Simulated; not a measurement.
# Vibrational spectrum of crystalline Rb

Rb in the cubic space group Fm3̄m; a = 7.022 Å. Frequencies computed with PBEsol by linear response on a 4 × 4 × 4 mesh of wavevectors (a plane-wave cutoff of 626 eV and 12 × 12 × 12 k-points), at the computed lattice constants. The density of states is smoothed a little.

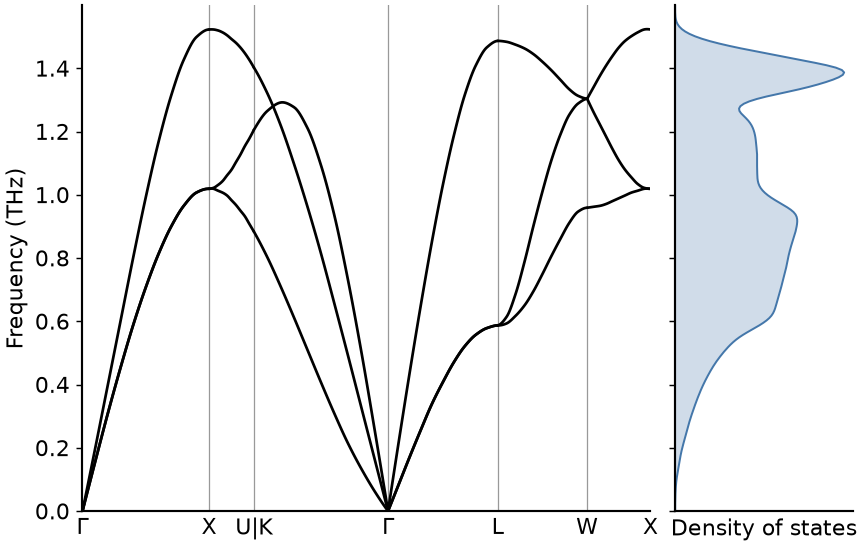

One atom in the primitive cell leaves just the three acoustic branches. On the lines shown the spectrum ends at 1.52 THz, at X. The density of states peaks near 1.38 THz; half of all modes lie below 0.96 THz. The slopes of the acoustic branches next to Γ give speeds of sound towards X of 1.1 km/s for the two transverse waves and 1.4 km/s for the longitudinal one. Along Γ–X, for example, the two lowest branches coincide: they are the transverse acoustic pair, which reaches 1.02 THz at X. With these modes the heat capacity at 300 K is 100 % of the Dulong–Petit value.

```
point  frequencies (THz)
    Γ          0.00 (3×)
    X    1.02 (2×), 1.52
 U, K   0.88, 1.21, 1.40
    L    0.59 (2×), 1.49
    W    0.96, 1.30 (2×)
```

This is not the usual form of Rb, which has the space group Im3̄m.

Measured cost: 96 s on 4 threads of Arm Neoverse V2, shared host (DFPT phonons, PBEsol, Rb, 1 atom, k-mesh 12×12×12, cutoff 625.9 eV, q-mesh 4×4×4).
